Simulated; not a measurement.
# TaSiH₂ (sextet): wB97M-V, HSE06, B2PLYP, PBE-QIDH, RPA-PBE over vertical spin and charge gaps and displaced geometries, def2-SVP

Aim: run TaSiH₂ (sextet) with these functionals over vertical spin and charge gaps and displaced geometries, and hold them against the top wave-function level at the same points.

Program: an electronic-structure code, Gaussian basis. Level of theory: def2-SVP, all electrons in the functionals, frozen cores in the correlation of double hybrids and RPA. These are calculated values, not measurements.

The runs, in order: wB97M-V, HSE06, B2PLYP, PBE-QIDH, RPA-PBE, at charge 0, sextet; charge 0, quartet; charge 0, octet; charge 1, quintet; charge 1, septet; displaced geometry v1; displaced geometry v2 (not every functional at every point).

23 further runs of the same task are left out: 11 that didn't finish, 12 set aside as unsound or not needed.

**1. What is computed**

The geometry is a PBE0/def2-TZVP stationary point (not a proven minimum). No spin-orbit coupling is included. Elements past krypton take def2 core potentials.

4 atoms, charge 0, spin multiplicity 6.

Atoms are counted from 1 here; the program's logs count them from 0.

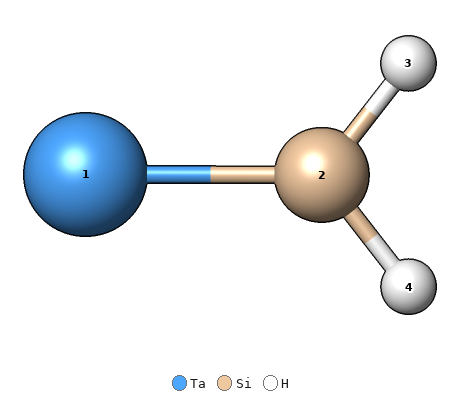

The structure; tantalum blue, silicon light orange, hydrogen white; atoms are numbered from 1 in the order of the file.

No dispersion term is added; wB97M-V holds VV10 nonlocal correlation. HSE06 is the plane-wave form.

The geometry shown and the zero of energy belong to the point charge 0, sextet. The yardstick, UCCSD(T), and other wave-function levels (R restricted, U unrestricted, valence and pair active spaces) come from earlier runs.

**2. wB97M-V, charge 0, sextet**

in.yaml

```yaml
crystal:
  periodic: [false, false, false]
  atoms:
    - {symbol: Ta, position_ang: [0.000000, 0.000000, 0.365457]}
    - {symbol: Si, position_ang: [0.000000, 0.000000, -2.135346]}
    - {symbol: H, position_ang: [0.000000, 1.185653, -3.053946]}
    - {symbol: H, position_ang: [0.000000, -1.185653, -3.053946]}
basis:
  gaussian: {orbitals: def2-SVP}
magnetization: {spin_polarized: true, initial_magnetization: 5}
hamiltonian: {xc: {name: wB97M-V}}
output: {forces: true, orbitals: {seedname: orbitals}}
```

On the command line:

```sh
dft run in.yaml --threads 1 --pin off --events-out ev --progress --plain --max-ram 2393MiB
```

The program printed (excerpt; [...] marks lines left out):

```text
Functional definition: wB97M-V
  name "wB97M-V"
  cite "Mardirossian & Head-Gordon, J. Chem. Phys. 144, 214110 (2016) doi:10.1063/1.4952647"
  cite "Becke, J. Chem. Phys. 107, 8554 (1997) doi:10.1063/1.475007"
  cite "Vydrov & Van Voorhis, J. Chem. Phys. 133, 244103 (2010) doi:10.1063/1.3521275"
  # Of w^i u^j: cxij and so on, Table III.
[...]
  gx(w, u) = 1 - cx + cx01*u + cx10*w
  gss(w, u) = css00 + css04*u^4 + css10*w + css20*w^2 + css43*w^4*u^3
  gos(w, u) = cos00 + cos10*w + (cos20 + cos21*u)*w^2 + (cos60 + cos61*u)*w^6
[...]
      + integral(e_c_pw_mod_opposite_spin*gos(b97_w_opposite, b97_u_opposite)) + vv10(b, c)
587 factors; integrals over basis functions are off by at most 1.2e-3 eV
192 factors; integrals over basis functions are off by at most 1.1e-4 eV
[...]
mean field -9450.15593063 eV, -347.2868249047 hartree, gradient 1.3e-5 eV, S^2 8.752783; 3 other end points of the search recorded, 0 dependent functions left out
[...]
reference -9450.15596990 eV, -347.2868263479 hartree; 17, 12 occupied and 43, 48 virtual orbitals, 587 factors
Total energy: -9450.15596990 eV, -347.2868263479 hartree
Atom 0 at     0.000000     0.000000     0.365457 Å, force     0.000000     0.000000     0.110857 eV/Å
Atom 1 at     0.000000     0.000000    -2.135346 Å, force     0.000000     0.000000    -0.158321 eV/Å
Atom 2 at     0.000000     1.185653    -3.053946 Å, force    -0.000000    -0.003326     0.023732 eV/Å
Atom 3 at     0.000000    -1.185653    -3.053946 Å, force     0.000000     0.003326     0.023732 eV/Å
Dipole moment:    -0.000000     0.000000     0.512611 e Å
```

It took 29 s on 1 thread of Arm Neoverse V2, shared host; peak memory 0.31 GiB.

From the report: ⟨S²⟩ of the determinant 8.753 (pure sextet: 8.75).

**3. wB97M-V, charge 0, quartet**

in.yaml: that of step 2 with these lines changed.

```diff
@@ -9,3 +9,3 @@
   gaussian: {orbitals: def2-SVP}
-magnetization: {spin_polarized: true, initial_magnetization: 5}
+magnetization: {spin_polarized: true, initial_magnetization: 3}
 hamiltonian: {xc: {name: wB97M-V}}
```

Launched as before.

The program printed:

```text
Functional definition: wB97M-V
  name "wB97M-V"
  cite "Mardirossian & Head-Gordon, J. Chem. Phys. 144, 214110 (2016) doi:10.1063/1.4952647"
  cite "Becke, J. Chem. Phys. 107, 8554 (1997) doi:10.1063/1.475007"
  cite "Vydrov & Van Voorhis, J. Chem. Phys. 133, 244103 (2010) doi:10.1063/1.3521275"
  # Of w^i u^j: cxij and so on, Table III.
  parameter omega = 0.3/bohr
  parameter cx = 0.15
  parameter cx01 = 1.007
  parameter cx10 = 0.259
  parameter css00 = 0.443
  parameter css04 = -1.437
  parameter css10 = -4.535
  parameter css20 = -3.390
  parameter css43 = 4.278
  parameter cos00 = 1.000
  parameter cos10 = 1.358
  parameter cos20 = 2.924
  parameter cos21 = -8.812
  parameter cos60 = -1.390
  parameter cos61 = 9.142
  parameter b = 6.0
  parameter c = 0.01
  gx(w, u) = 1 - cx + cx01*u + cx10*w
  gss(w, u) = css00 + css04*u^4 + css10*w + css20*w^2 + css43*w^4*u^3
  gos(w, u) = cos00 + cos10*w + (cos20 + cos21*u)*w^2 + (cos60 + cos61*u)*w^6
  exchange = spin_sum(e_x_unif_sr(omega)*gx(b97_w, b97_u_x)) + cx*exact_x_sr(omega) + exact_x_lr(omega)
  correlation = spin_sum(e_c_pw_mod_same_spin*gss(b97_w, b97_u_same))
      + integral(e_c_pw_mod_opposite_spin*gos(b97_w_opposite, b97_u_opposite)) + vv10(b, c)
587 factors; integrals over basis functions are off by at most 1.2e-3 eV
192 factors; integrals over basis functions are off by at most 1.1e-4 eV
mean field evaluation 1: about -9448.5079 eV, gradient 1.3e1 eV
mean field evaluation 2: about -9447.7315 eV, gradient 1.8e1 eV
mean field evaluation 4: about -9450.0954 eV, gradient 1.2e0 eV
mean field evaluation 8: about -9450.2696 eV, gradient 6.0e-1 eV
mean field evaluation 16: about -9450.3585 eV, gradient 3.2e-2 eV
mean field evaluation 32: about -9450.3586 eV, gradient 7.9e-5 eV
mean field evaluation 64: about -9450.3654 eV, gradient 4.4e-9 eV
mean field -9450.36542745 eV, -347.2945237710 hartree, gradient 3.4e-9 eV, S^2 4.235937; 4 other end points of the search recorded, 0 dependent functions left out
the calculation of the forces begins
reference -9450.36546702 eV, -347.2945252252 hartree; 16, 13 occupied and 44, 47 virtual orbitals, 587 factors
Total energy: -9450.36546702 eV, -347.2945252252 hartree
Atom 0 at     0.000000     0.000000     0.365457 Å, force     0.000000     0.000000    -0.851795 eV/Å
Atom 1 at     0.000000     0.000000    -2.135346 Å, force     0.000000     0.000000     0.573712 eV/Å
Atom 2 at     0.000000     1.185653    -3.053946 Å, force    -0.000000     0.042532     0.139042 eV/Å
Atom 3 at     0.000000    -1.185653    -3.053946 Å, force    -0.000000    -0.042532     0.139042 eV/Å
Dipole moment:    -0.000000     0.000000     0.820305 e Å
```

Run time: 2.7 min. Hardware: 1 thread of Arm Neoverse V2, shared host; peak memory 0.33 GiB.

From the report: ⟨S²⟩ of the determinant 4.236 (pure quartet: 3.75).

From charge 0, sextet: -4.8 kcal/mol.

**4. wB97M-V, charge 0, octet**

in.yaml: that of step 3 with these lines changed.

```diff
@@ -9,4 +9,4 @@
   gaussian: {orbitals: def2-SVP}
-magnetization: {spin_polarized: true, initial_magnetization: 3}
+magnetization: {spin_polarized: true, initial_magnetization: 7}
 hamiltonian: {xc: {name: wB97M-V}}
-output: {forces: true, orbitals: {seedname: orbitals}}
+output: {orbitals: {seedname: orbitals}}
```

Same command.

The program printed (excerpt; [...] marks lines left out):

```text
Functional definition: wB97M-V
  name "wB97M-V"
  cite "Mardirossian & Head-Gordon, J. Chem. Phys. 144, 214110 (2016) doi:10.1063/1.4952647"
  cite "Becke, J. Chem. Phys. 107, 8554 (1997) doi:10.1063/1.475007"
  cite "Vydrov & Van Voorhis, J. Chem. Phys. 133, 244103 (2010) doi:10.1063/1.3521275"
  # Of w^i u^j: cxij and so on, Table III.
[...]
  gx(w, u) = 1 - cx + cx01*u + cx10*w
[...]
587 factors; integrals over basis functions are off by at most 1.2e-3 eV
192 factors; integrals over basis functions are off by at most 1.1e-4 eV
[...]
mean field -9446.28427397 eV, -347.1445441468 hartree, gradient 3.8e-6 eV, S^2 15.752597; 4 other end points of the search recorded, 0 dependent functions left out
reference -9446.28431268 eV, -347.1445455696 hartree; 18, 11 occupied and 42, 49 virtual orbitals, 587 factors
Total energy: -9446.28431268 eV, -347.1445455696 hartree
```

Wall time 29 s (1 thread of Arm Neoverse V2, shared host); peak memory 0.31 GiB.

From the report: ⟨S²⟩ of the determinant 15.753 (pure octet: 15.75).

From charge 0, sextet: +89.3 kcal/mol.

**5. wB97M-V, charge 1, quintet**

in.yaml: that of step 4 with these lines changed.

```diff
@@ -9,4 +9,5 @@
   gaussian: {orbitals: def2-SVP}
-magnetization: {spin_polarized: true, initial_magnetization: 7}
+total_charge: 1
+magnetization: {spin_polarized: true, initial_magnetization: 4}
 hamiltonian: {xc: {name: wB97M-V}}
-output: {orbitals: {seedname: orbitals}}
+output: {forces: true, orbitals: {seedname: orbitals}}
```

Launched as before.

The program printed:

```text
Functional definition: wB97M-V
  name "wB97M-V"
  cite "Mardirossian & Head-Gordon, J. Chem. Phys. 144, 214110 (2016) doi:10.1063/1.4952647"
  cite "Becke, J. Chem. Phys. 107, 8554 (1997) doi:10.1063/1.475007"
  cite "Vydrov & Van Voorhis, J. Chem. Phys. 133, 244103 (2010) doi:10.1063/1.3521275"
  # Of w^i u^j: cxij and so on, Table III.
  parameter omega = 0.3/bohr
  parameter cx = 0.15
  parameter cx01 = 1.007
  parameter cx10 = 0.259
  parameter css00 = 0.443
  parameter css04 = -1.437
  parameter css10 = -4.535
  parameter css20 = -3.390
  parameter css43 = 4.278
  parameter cos00 = 1.000
  parameter cos10 = 1.358
  parameter cos20 = 2.924
  parameter cos21 = -8.812
  parameter cos60 = -1.390
  parameter cos61 = 9.142
  parameter b = 6.0
  parameter c = 0.01
  gx(w, u) = 1 - cx + cx01*u + cx10*w
  gss(w, u) = css00 + css04*u^4 + css10*w + css20*w^2 + css43*w^4*u^3
  gos(w, u) = cos00 + cos10*w + (cos20 + cos21*u)*w^2 + (cos60 + cos61*u)*w^6
  exchange = spin_sum(e_x_unif_sr(omega)*gx(b97_w, b97_u_x)) + cx*exact_x_sr(omega) + exact_x_lr(omega)
  correlation = spin_sum(e_c_pw_mod_same_spin*gss(b97_w, b97_u_same))
      + integral(e_c_pw_mod_opposite_spin*gos(b97_w_opposite, b97_u_opposite)) + vv10(b, c)
587 factors; integrals over basis functions are off by at most 1.2e-3 eV
192 factors; integrals over basis functions are off by at most 1.1e-4 eV
mean field evaluation 1: about -9442.2073 eV, gradient 1.3e1 eV
mean field evaluation 2: about -9442.8948 eV, gradient 1.2e1 eV
mean field evaluation 4: about -9443.7942 eV, gradient 9.0e-1 eV
mean field evaluation 8: about -9443.8488 eV, gradient 9.1e-2 eV
mean field evaluation 16: about -9443.8495 eV, gradient 3.8e-3 eV
mean field evaluation 32: about -9443.8560 eV, gradient 5.9e-1 eV
mean field evaluation 64: about -9443.7728 eV, gradient 8.5e-1 eV
mean field -9443.86094521 eV, -347.0554884576 hartree, gradient 3.5e-9 eV, S^2 6.004204; 5 other end points of the search recorded, 0 dependent functions left out
the calculation of the forces begins
reference -9443.86098819 eV, -347.0554900371 hartree; 16, 12 occupied and 44, 48 virtual orbitals, 587 factors
Total energy: -9443.86098819 eV, -347.0554900371 hartree
Atom 0 at     0.000000     0.000000     0.365457 Å, force     0.000000     0.000000    -0.135049 eV/Å
Atom 1 at     0.000000     0.000000    -2.135346 Å, force     0.000000     0.000000    -0.449002 eV/Å
Atom 2 at     0.000000     1.185653    -3.053946 Å, force    -0.000000    -0.074750     0.292026 eV/Å
Atom 3 at     0.000000    -1.185653    -3.053946 Å, force    -0.000000     0.074750     0.292026 eV/Å
Dipole moment:    -0.000000     0.000000     0.009935 e Å
```

Run time: 2.4 min. Hardware: 1 thread of Arm Neoverse V2, shared host; peak memory 0.32 GiB.

From the report: ⟨S²⟩ of the determinant 6.004 (pure quintet: 6.00).

From charge 0, sextet: +145.2 kcal/mol.

**6. wB97M-V, charge 1, septet**

in.yaml: that of step 5 with these lines changed.

```diff
@@ -10,3 +10,3 @@
 total_charge: 1
-magnetization: {spin_polarized: true, initial_magnetization: 4}
+magnetization: {spin_polarized: true, initial_magnetization: 6}
 hamiltonian: {xc: {name: wB97M-V}}
```

The command is unchanged.

The program printed:

```text
Functional definition: wB97M-V
  name "wB97M-V"
  cite "Mardirossian & Head-Gordon, J. Chem. Phys. 144, 214110 (2016) doi:10.1063/1.4952647"
  cite "Becke, J. Chem. Phys. 107, 8554 (1997) doi:10.1063/1.475007"
  cite "Vydrov & Van Voorhis, J. Chem. Phys. 133, 244103 (2010) doi:10.1063/1.3521275"
  # Of w^i u^j: cxij and so on, Table III.
  parameter omega = 0.3/bohr
  parameter cx = 0.15
  parameter cx01 = 1.007
  parameter cx10 = 0.259
  parameter css00 = 0.443
  parameter css04 = -1.437
  parameter css10 = -4.535
  parameter css20 = -3.390
  parameter css43 = 4.278
  parameter cos00 = 1.000
  parameter cos10 = 1.358
  parameter cos20 = 2.924
  parameter cos21 = -8.812
  parameter cos60 = -1.390
  parameter cos61 = 9.142
  parameter b = 6.0
  parameter c = 0.01
  gx(w, u) = 1 - cx + cx01*u + cx10*w
  gss(w, u) = css00 + css04*u^4 + css10*w + css20*w^2 + css43*w^4*u^3
  gos(w, u) = cos00 + cos10*w + (cos20 + cos21*u)*w^2 + (cos60 + cos61*u)*w^6
  exchange = spin_sum(e_x_unif_sr(omega)*gx(b97_w, b97_u_x)) + cx*exact_x_sr(omega) + exact_x_lr(omega)
  correlation = spin_sum(e_c_pw_mod_same_spin*gss(b97_w, b97_u_same))
      + integral(e_c_pw_mod_opposite_spin*gos(b97_w_opposite, b97_u_opposite)) + vv10(b, c)
587 factors; integrals over basis functions are off by at most 1.2e-3 eV
192 factors; integrals over basis functions are off by at most 1.1e-4 eV
mean field evaluation 1: about -9439.5976 eV, gradient 1.1e1 eV
mean field evaluation 2: about -9440.2405 eV, gradient 5.9e0 eV
mean field evaluation 4: about -9440.5347 eV, gradient 6.4e-1 eV
mean field evaluation 8: about -9440.5808 eV, gradient 2.3e-1 eV
mean field evaluation 16: about -9440.5884 eV, gradient 2.9e-2 eV
mean field evaluation 32: about -9440.5886 eV, gradient 7.7e-6 eV
mean field -9440.58860144 eV, -346.9352320421 hartree, gradient 7.7e-6 eV, S^2 12.002450; 3 other end points of the search recorded, 0 dependent functions left out
the calculation of the forces begins
reference -9440.58864381 eV, -346.9352335994 hartree; 17, 11 occupied and 43, 49 virtual orbitals, 587 factors
Total energy: -9440.58864381 eV, -346.9352335994 hartree
Atom 0 at     0.000000     0.000000     0.365457 Å, force     0.000000     0.000000     0.614294 eV/Å
Atom 1 at     0.000000     0.000000    -2.135346 Å, force     0.000000     0.000000    -2.103401 eV/Å
Atom 2 at     0.000000     1.185653    -3.053946 Å, force    -0.000000     0.518381     0.744553 eV/Å
Atom 3 at     0.000000    -1.185653    -3.053946 Å, force     0.000000    -0.518381     0.744553 eV/Å
Dipole moment:    -0.000000     0.000000    -0.426379 e Å
```

Run time: 31 s. Hardware: 1 thread of Arm Neoverse V2, shared host; peak memory 0.31 GiB.

From the report: ⟨S²⟩ of the determinant 12.002 (pure septet: 12.00).

From charge 0, sextet: +220.6 kcal/mol.

**7. wB97M-V, displaced geometry v1**

in.yaml

```yaml
crystal:
  periodic: [false, false, false]
  atoms:
    - {symbol: Ta, position_ang: [0.000152, 0.002036, 0.367312]}
    - {symbol: Si, position_ang: [-0.000682, -0.014107, -2.144644]}
    - {symbol: H, position_ang: [0.047282, 1.230856, -3.105857]}
    - {symbol: H, position_ang: [-0.055495, -1.203264, -3.076055]}
basis:
  gaussian: {orbitals: def2-SVP}
magnetization: {spin_polarized: true, initial_magnetization: 5}
hamiltonian: {xc: {name: wB97M-V}}
output: {orbitals: {seedname: orbitals}}
```

The command is unchanged.

The program printed (excerpt; [...] marks lines left out):

```text
Functional definition: wB97M-V
  name "wB97M-V"
  cite "Mardirossian & Head-Gordon, J. Chem. Phys. 144, 214110 (2016) doi:10.1063/1.4952647"
  cite "Becke, J. Chem. Phys. 107, 8554 (1997) doi:10.1063/1.475007"
  cite "Vydrov & Van Voorhis, J. Chem. Phys. 133, 244103 (2010) doi:10.1063/1.3521275"
  # Of w^i u^j: cxij and so on, Table III.
[...]
  gx(w, u) = 1 - cx + cx01*u + cx10*w
[...]
589 factors; integrals over basis functions are off by at most 1.0e-3 eV
192 factors; integrals over basis functions are off by at most 1.1e-4 eV
[...]
mean field -9450.11194357 eV, -347.2852084103 hartree, gradient 2.2e-5 eV, S^2 8.752807; 6 other end points of the search recorded, 0 dependent functions left out
reference -9450.11198304 eV, -347.2852098607 hartree; 17, 12 occupied and 43, 48 virtual orbitals, 589 factors
Total energy: -9450.11198304 eV, -347.2852098607 hartree
```

Wall time 37 s (1 thread of Arm Neoverse V2, shared host); peak memory 0.31 GiB.

From the report: ⟨S²⟩ of the determinant 8.753 (pure sextet: 8.75).

From charge 0, sextet: +1.0 kcal/mol.

**8. wB97M-V, displaced geometry v2**

in.yaml

```yaml
crystal:
  periodic: [false, false, false]
  atoms:
    - {symbol: Ta, position_ang: [0.022387, -0.000621, 0.363794]}
    - {symbol: Si, position_ang: [-0.142487, 0.007753, -2.125415]}
    - {symbol: H, position_ang: [-0.065867, 1.160982, -3.052195]}
    - {symbol: H, position_ang: [0.017242, -1.265593, -3.033981]}
basis:
  gaussian: {orbitals: def2-SVP}
magnetization: {spin_polarized: true, initial_magnetization: 5}
hamiltonian: {xc: {name: wB97M-V}}
output: {forces: true, orbitals: {seedname: orbitals}}
```

Launched as before.

The program printed:

```text
Functional definition: wB97M-V
  name "wB97M-V"
  cite "Mardirossian & Head-Gordon, J. Chem. Phys. 144, 214110 (2016) doi:10.1063/1.4952647"
  cite "Becke, J. Chem. Phys. 107, 8554 (1997) doi:10.1063/1.475007"
  cite "Vydrov & Van Voorhis, J. Chem. Phys. 133, 244103 (2010) doi:10.1063/1.3521275"
  # Of w^i u^j: cxij and so on, Table III.
  parameter omega = 0.3/bohr
  parameter cx = 0.15
  parameter cx01 = 1.007
  parameter cx10 = 0.259
  parameter css00 = 0.443
  parameter css04 = -1.437
  parameter css10 = -4.535
  parameter css20 = -3.390
  parameter css43 = 4.278
  parameter cos00 = 1.000
  parameter cos10 = 1.358
  parameter cos20 = 2.924
  parameter cos21 = -8.812
  parameter cos60 = -1.390
  parameter cos61 = 9.142
  parameter b = 6.0
  parameter c = 0.01
  gx(w, u) = 1 - cx + cx01*u + cx10*w
  gss(w, u) = css00 + css04*u^4 + css10*w + css20*w^2 + css43*w^4*u^3
  gos(w, u) = cos00 + cos10*w + (cos20 + cos21*u)*w^2 + (cos60 + cos61*u)*w^6
  exchange = spin_sum(e_x_unif_sr(omega)*gx(b97_w, b97_u_x)) + cx*exact_x_sr(omega) + exact_x_lr(omega)
  correlation = spin_sum(e_c_pw_mod_same_spin*gss(b97_w, b97_u_same))
      + integral(e_c_pw_mod_opposite_spin*gos(b97_w_opposite, b97_u_opposite)) + vv10(b, c)
588 factors; integrals over basis functions are off by at most 1.2e-3 eV
192 factors; integrals over basis functions are off by at most 1.1e-4 eV
mean field evaluation 1: about -9449.3492 eV, gradient 8.8e0 eV
mean field evaluation 2: about -9449.8338 eV, gradient 4.3e0 eV
mean field evaluation 4: about -9450.0304 eV, gradient 7.5e-1 eV
mean field evaluation 8: about -9450.0828 eV, gradient 2.5e-1 eV
mean field evaluation 16: about -9450.0965 eV, gradient 2.0e-2 eV
mean field evaluation 32: about -9450.0967 eV, gradient 5.1e-4 eV
mean field evaluation 64: about -9449.7007 eV, gradient 2.9e0 eV
mean field -9450.09666184 eV, -347.2846468171 hartree, gradient 1.1e-6 eV, S^2 8.752996; 6 other end points of the search recorded, 0 dependent functions left out
the calculation of the forces begins
reference -9450.09670123 eV, -347.2846482645 hartree; 17, 12 occupied and 43, 48 virtual orbitals, 588 factors
Total energy: -9450.09670123 eV, -347.2846482645 hartree
Atom 0 at     0.022387    -0.000621     0.363794 Å, force    -0.044249     0.012088     0.202523 eV/Å
Atom 1 at    -0.142487     0.007753    -2.125415 Å, force     0.283138    -1.107483    -0.559660 eV/Å
Atom 2 at    -0.065867     1.160982    -3.052195 Å, force    -0.059860     0.212427    -0.211230 eV/Å
Atom 3 at     0.017242    -1.265593    -3.033981 Å, force    -0.179029     0.882968     0.568367 eV/Å
Dipole moment:     0.017891     0.022545     0.522227 e Å
```

Run time: 47 s. Hardware: 1 thread of Arm Neoverse V2, shared host; peak memory 0.31 GiB.

From the report: ⟨S²⟩ of the determinant 8.753 (pure sextet: 8.75).

From charge 0, sextet: +1.4 kcal/mol.

**9. HSE06, charge 0, sextet**

in.yaml

```yaml
crystal:
  periodic: [false, false, false]
  atoms:
    - {symbol: Ta, position_ang: [0.000000, 0.000000, 0.365457]}
    - {symbol: Si, position_ang: [0.000000, 0.000000, -2.135346]}
    - {symbol: H, position_ang: [0.000000, 1.185653, -3.053946]}
    - {symbol: H, position_ang: [0.000000, -1.185653, -3.053946]}
basis:
  gaussian: {orbitals: def2-SVP}
magnetization: {spin_polarized: true, initial_magnetization: 5}
hamiltonian: {xc: {name: HSE06}}
```

Launched as before.

The program printed (excerpt; [...] marks lines left out):

```text
Functional definition: HSE06
  name "HSE06"
  cite "Heyd, Scuseria & Ernzerhof, J. Chem. Phys. 118, 8207 (2003) doi:10.1063/1.1564060"
  cite "Krukau, Vydrov, Izmaylov & Scuseria, J. Chem. Phys. 125, 224106 (2006) doi:10.1063/1.2404663"
  cite "Heyd & Scuseria, J. Chem. Phys. 120, 7274 (2004) doi:10.1063/1.1668634"
  cite "Ernzerhof & Perdew, J. Chem. Phys. 109, 3313 (1998) doi:10.1063/1.476928"
[...]
587 factors; integrals over basis functions are off by at most 1.2e-3 eV
66 factors; integrals over basis functions are off by at most 9.9e-6 eV
[...]
mean field -9449.85391810 eV, -347.2757261492 hartree, gradient 1.6e-5 eV, S^2 8.754014; 7 other end points of the search recorded, 0 dependent functions left out
reference -9449.85395744 eV, -347.2757275948 hartree; 17, 12 occupied and 43, 48 virtual orbitals, 587 factors
Total energy: -9449.85395744 eV, -347.2757275948 hartree
```

It took 10 s on 1 thread of Arm Neoverse V2, shared host.

From the report: ⟨S²⟩ of the determinant 8.754 (pure sextet: 8.75).

[end of part 1 of 3]
